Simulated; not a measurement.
# BeSe+ (quartet): PBE0, B3LYP, r2SCAN0 over a scan of the distance Se1–Be2, cc-pVDZ, part 3 of 3

Gaussian basis; cc-pVDZ, all electrons in the functionals.

## 28. r2SCAN0, 2.793 Å

in.yaml reads:

```yaml
crystal:
  periodic: [false, false, false]
  atoms:
    - {symbol: Se, position_ang: [0.000000, 0.000000, 0.000000]}
    - {symbol: Be, position_ang: [0.000000, 0.000000, 2.793000]}
basis:
  gaussian: {orbitals: cc-pVDZ}
total_charge: 1
magnetization: {spin_polarized: true, initial_magnetization: 3}
hamiltonian: {xc: {name: r2SCAN0}}
```

Launch:

```
$ dft run in.yaml --threads 1 --pin off --events-out ev --progress --plain --max-ram 2393MiB
```

Log, cut to the lines that bear on the results:

```text
Functional definition: r2SCAN0
  name "r2SCAN0"
  cite "Bursch, Neugebauer, Ehlert & Grimme, J. Chem. Phys. 156, 134105 (2022) doi:10.1063/5.0086040"
  cite "Furness, Kaplan, Ning, Perdew & Sun, J. Phys. Chem. Lett. 11, 8208 (2020) doi:10.1021/acs.jpclett.0c02405"
  cite "Furness, Kaplan, Ning, Perdew & Sun, J. Phys. Chem. Lett. 11, 9248 (2020) doi:10.1021/acs.jpclett.0c03077"
  parent r2scan
[...]
456 factors; integrals over basis functions are off by at most 9.9e-4 eV
[...]
mean field -65738.14232988 eV, -2415.8321717097 hartree, gradient 4.3e-5 eV, S^2 3.767477; 1 other end points of the search recorded, 0 dependent functions left out
reference -65738.14234035 eV, -2415.8321720946 hartree; 20, 17 occupied and 21, 24 virtual orbitals, 456 factors
Total energy: -65738.14234035 eV, -2415.8321720946 hartree
```

Wall time 2.4 s (1 thread of AMD EPYC 7B13, shared host).

From the report: ⟨S²⟩ of the determinant 3.767 (pure quartet: 3.75).

From 2.340 Å: +0.289 eV.

## 29. r2SCAN0, 3.306 Å

Changes to in.yaml since step 28:

```diff
@@ -4,3 +4,3 @@
     - {symbol: Se, position_ang: [0.000000, 0.000000, 0.000000]}
-    - {symbol: Be, position_ang: [0.000000, 0.000000, 2.793000]}
+    - {symbol: Be, position_ang: [0.000000, 0.000000, 3.306000]}
 basis:
```

Launched as before.

Log, cut to the lines that bear on the results:

```text
Functional definition: r2SCAN0
  name "r2SCAN0"
  cite "Bursch, Neugebauer, Ehlert & Grimme, J. Chem. Phys. 156, 134105 (2022) doi:10.1063/5.0086040"
  cite "Furness, Kaplan, Ning, Perdew & Sun, J. Phys. Chem. Lett. 11, 8208 (2020) doi:10.1021/acs.jpclett.0c02405"
  cite "Furness, Kaplan, Ning, Perdew & Sun, J. Phys. Chem. Lett. 11, 9248 (2020) doi:10.1021/acs.jpclett.0c03077"
  parent r2scan
[...]
456 factors; integrals over basis functions are off by at most 6.9e-4 eV
[...]
mean field -65737.67485648 eV, -2415.8149923791 hartree, gradient 3.8e-5 eV, S^2 3.778784; 1 other end points of the search recorded, 0 dependent functions left out
reference -65737.67486708 eV, -2415.8149927687 hartree; 20, 17 occupied and 21, 24 virtual orbitals, 456 factors
Total energy: -65737.67486708 eV, -2415.8149927687 hartree
```

It took 2.2 s on 1 thread of AMD EPYC 7B13, shared host.

From the report: ⟨S²⟩ of the determinant 3.779 (pure quartet: 3.75).

From 2.340 Å: +0.757 eV.

## 30. r2SCAN0, 3.704 Å

Changes to in.yaml since step 29:

```diff
@@ -4,3 +4,3 @@
     - {symbol: Se, position_ang: [0.000000, 0.000000, 0.000000]}
-    - {symbol: Be, position_ang: [0.000000, 0.000000, 3.306000]}
+    - {symbol: Be, position_ang: [0.000000, 0.000000, 3.704000]}
 basis:
```

Launched as before.

Log, cut to the lines that bear on the results:

```text
Functional definition: r2SCAN0
  name "r2SCAN0"
  cite "Bursch, Neugebauer, Ehlert & Grimme, J. Chem. Phys. 156, 134105 (2022) doi:10.1063/5.0086040"
  cite "Furness, Kaplan, Ning, Perdew & Sun, J. Phys. Chem. Lett. 11, 8208 (2020) doi:10.1021/acs.jpclett.0c02405"
  cite "Furness, Kaplan, Ning, Perdew & Sun, J. Phys. Chem. Lett. 11, 9248 (2020) doi:10.1021/acs.jpclett.0c03077"
  parent r2scan
[...]
456 factors; integrals over basis functions are off by at most 3.4e-4 eV
[...]
mean field -65737.38068579 eV, -2415.8041818058 hartree, gradient 1.2e-5 eV, S^2 3.782513; 1 other end points of the search recorded, 0 dependent functions left out
reference -65737.38069666 eV, -2415.8041822054 hartree; 20, 17 occupied and 21, 24 virtual orbitals, 456 factors
Total energy: -65737.38069666 eV, -2415.8041822054 hartree
```

It took 2.4 s on 1 thread of AMD EPYC 7B13, shared host.

From the report: ⟨S²⟩ of the determinant 3.783 (pure quartet: 3.75).

From 2.340 Å: +1.051 eV.

## 31. r2SCAN0, 4.281 Å

Changes to in.yaml since step 30:

```diff
@@ -4,3 +4,3 @@
     - {symbol: Se, position_ang: [0.000000, 0.000000, 0.000000]}
-    - {symbol: Be, position_ang: [0.000000, 0.000000, 3.704000]}
+    - {symbol: Be, position_ang: [0.000000, 0.000000, 4.281000]}
 basis:
```

The command is unchanged.

Log, cut to the lines that bear on the results:

```text
Functional definition: r2SCAN0
  name "r2SCAN0"
  cite "Bursch, Neugebauer, Ehlert & Grimme, J. Chem. Phys. 156, 134105 (2022) doi:10.1063/5.0086040"
  cite "Furness, Kaplan, Ning, Perdew & Sun, J. Phys. Chem. Lett. 11, 8208 (2020) doi:10.1021/acs.jpclett.0c02405"
  cite "Furness, Kaplan, Ning, Perdew & Sun, J. Phys. Chem. Lett. 11, 9248 (2020) doi:10.1021/acs.jpclett.0c03077"
  parent r2scan
[...]
456 factors; integrals over basis functions are off by at most 2.3e-4 eV
[...]
mean field -65737.09763255 eV, -2415.7937797911 hartree, gradient 4.9e-6 eV, S^2 3.777969; 1 other end points of the search recorded, 0 dependent functions left out
reference -65737.09764399 eV, -2415.7937802116 hartree; 20, 17 occupied and 21, 24 virtual orbitals, 456 factors
Total energy: -65737.09764399 eV, -2415.7937802116 hartree
```

Run time: 4.8 s. Hardware: 1 thread of AMD EPYC 7B13, shared host.

From the report: ⟨S²⟩ of the determinant 3.778 (pure quartet: 3.75).

From 2.340 Å: +1.334 eV.

## 32. r2SCAN0, 5.231 Å

Changes to in.yaml since step 31:

```diff
@@ -4,3 +4,3 @@
     - {symbol: Se, position_ang: [0.000000, 0.000000, 0.000000]}
-    - {symbol: Be, position_ang: [0.000000, 0.000000, 4.281000]}
+    - {symbol: Be, position_ang: [0.000000, 0.000000, 5.231000]}
 basis:
```

Launched as before.

Log, cut to the lines that bear on the results:

```text
Functional definition: r2SCAN0
  name "r2SCAN0"
  cite "Bursch, Neugebauer, Ehlert & Grimme, J. Chem. Phys. 156, 134105 (2022) doi:10.1063/5.0086040"
  cite "Furness, Kaplan, Ning, Perdew & Sun, J. Phys. Chem. Lett. 11, 8208 (2020) doi:10.1021/acs.jpclett.0c02405"
  cite "Furness, Kaplan, Ning, Perdew & Sun, J. Phys. Chem. Lett. 11, 9248 (2020) doi:10.1021/acs.jpclett.0c03077"
  parent r2scan
[...]
456 factors; integrals over basis functions are off by at most 3.3e-4 eV
[...]
mean field -65736.91184050 eV, -2415.7869520592 hartree, gradient 4.1e-6 eV, S^2 3.762871; 4 other end points of the search recorded, 0 dependent functions left out
reference -65736.91185279 eV, -2415.7869525109 hartree; 20, 17 occupied and 21, 24 virtual orbitals, 456 factors
Total energy: -65736.91185279 eV, -2415.7869525109 hartree
```

It took 9 s on 1 thread of AMD EPYC 7B13, shared host.

From the report: ⟨S²⟩ of the determinant 3.763 (pure quartet: 3.75).

From 2.340 Å: +1.520 eV.

## 33. r2SCAN0, 6.468 Å

Changes to in.yaml since step 32:

```diff
@@ -4,3 +4,3 @@
     - {symbol: Se, position_ang: [0.000000, 0.000000, 0.000000]}
-    - {symbol: Be, position_ang: [0.000000, 0.000000, 5.231000]}
+    - {symbol: Be, position_ang: [0.000000, 0.000000, 6.468000]}
 basis:
```

Same command.

Log, cut to the lines that bear on the results:

```text
Functional definition: r2SCAN0
  name "r2SCAN0"
  cite "Bursch, Neugebauer, Ehlert & Grimme, J. Chem. Phys. 156, 134105 (2022) doi:10.1063/5.0086040"
  cite "Furness, Kaplan, Ning, Perdew & Sun, J. Phys. Chem. Lett. 11, 8208 (2020) doi:10.1021/acs.jpclett.0c02405"
  cite "Furness, Kaplan, Ning, Perdew & Sun, J. Phys. Chem. Lett. 11, 9248 (2020) doi:10.1021/acs.jpclett.0c03077"
  parent r2scan
[...]
456 factors; integrals over basis functions are off by at most 1.7e-4 eV
[...]
mean field -65736.89984869 eV, -2415.7865113684 hartree, gradient 3.0e-6 eV, S^2 3.755557; 5 other end points of the search recorded, 0 dependent functions left out
reference -65736.89986215 eV, -2415.7865118628 hartree; 20, 17 occupied and 21, 24 virtual orbitals, 456 factors
Total energy: -65736.89986215 eV, -2415.7865118628 hartree
```

Wall time 8 s (1 thread of AMD EPYC 7B13, shared host).

From the report: ⟨S²⟩ of the determinant 3.756 (pure quartet: 3.75).

From 2.340 Å: +1.532 eV.

## 34. r2SCAN0, 7.806 Å

Changes to in.yaml since step 33:

```diff
@@ -4,3 +4,3 @@
     - {symbol: Se, position_ang: [0.000000, 0.000000, 0.000000]}
-    - {symbol: Be, position_ang: [0.000000, 0.000000, 6.468000]}
+    - {symbol: Be, position_ang: [0.000000, 0.000000, 7.806000]}
 basis:
```

Launched as before.

Log, cut to the lines that bear on the results:

```text
Functional definition: r2SCAN0
  name "r2SCAN0"
  cite "Bursch, Neugebauer, Ehlert & Grimme, J. Chem. Phys. 156, 134105 (2022) doi:10.1063/5.0086040"
  cite "Furness, Kaplan, Ning, Perdew & Sun, J. Phys. Chem. Lett. 11, 8208 (2020) doi:10.1021/acs.jpclett.0c02405"
  cite "Furness, Kaplan, Ning, Perdew & Sun, J. Phys. Chem. Lett. 11, 9248 (2020) doi:10.1021/acs.jpclett.0c03077"
  parent r2scan
[...]
456 factors; integrals over basis functions are off by at most 1.7e-4 eV
[...]
mean field -65736.94326924 eV, -2415.7881070442 hartree, gradient 5.3e-6 eV, S^2 3.754534; 5 other end points of the search recorded, 0 dependent functions left out
reference -65736.94328347 eV, -2415.7881075669 hartree; 20, 17 occupied and 21, 24 virtual orbitals, 456 factors
Total energy: -65736.94328347 eV, -2415.7881075669 hartree
```

Wall time 9 s (1 thread of AMD EPYC 7B13, shared host).

From the report: ⟨S²⟩ of the determinant 3.755 (pure quartet: 3.75).

From 2.340 Å: +1.488 eV.

## 35. Against the wave-function levels

The yardstick is full CI for this spin, exact in this basis with these frozen cores. It comes from earlier runs at the same points. Energies in eV, counted from 2.340 Å; blanks weren't run or aren't comparable.

| level | 1.897 Å | 2.097 Å | 2.340 Å | 2.560 Å | 2.793 Å | 3.306 Å | 3.704 Å | 4.281 Å | 5.231 Å | 6.468 Å | 7.806 Å |
| --- | --- | --- | --- | --- | --- | --- | --- | --- | --- | --- | --- |
| FCI | 0.913 | 0.199 | 0.000 | 0.093 | 0.295 | 0.794 | 1.119 | 1.456 | 1.714 | 1.781 | 1.794 |
| PBE0 | 0.834 | 0.174 | 0.000 | 0.096 | 0.293 | 0.762 | 1.041 | 1.291 | 1.433 | 1.429 | 1.381 |
| B3LYP | 0.860 | 0.190 | 0.000 | 0.079 | 0.255 | 0.673 | 0.913 | 1.119 | 1.228 | 1.209 | 1.155 |
| r2SCAN0 | 0.836 | 0.174 | 0.000 | 0.095 | 0.289 | 0.757 | 1.051 | 1.334 | 1.520 | 1.532 | 1.488 |

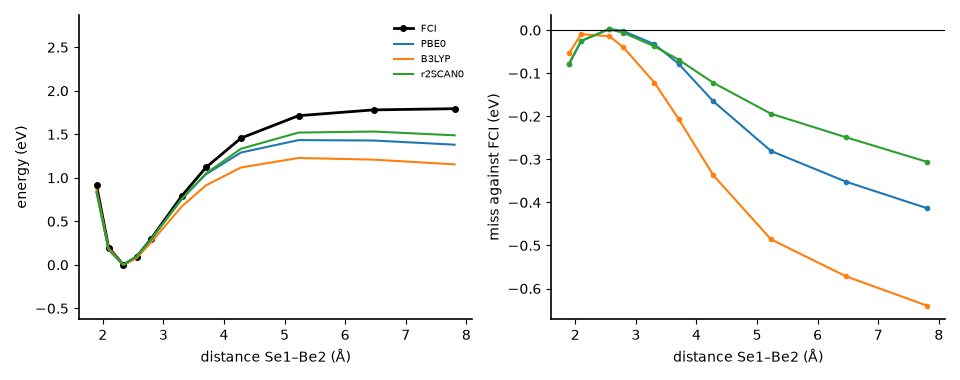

Left: the curves (the axis may cut off levels that run far away). Right: misses against FCI, in the same colours.

Largest miss and mean time a point (FCI took 2.8 min a point; shared hosts):

```
  level  largest miss (eV)    where  time a point
   PBE0             -0.414  7.806 Å           2 s
  B3LYP             -0.640  7.806 Å         2.4 s
r2SCAN0             -0.306  7.806 Å         4.2 s
```

## 36. Summary of results

What follows sums up all 3 parts.

```
             quantity                value
span of the FCI curve             1.794 eV
   largest miss, PBE0  -0.414 eV (7.806 Å)
  largest miss, B3LYP  -0.640 eV (7.806 Å)
largest miss, r2SCAN0  -0.306 eV (7.806 Å)
```

What this shows: Of the functionals, r2SCAN0 keep the smallest largest miss at the points compared (at most 0.306 eV) and B3LYP strays most (0.640 eV, at 7.806 Å). Functionals and the yardstick converge differently with the basis, so part of each miss in cc-pVDZ is the basis.
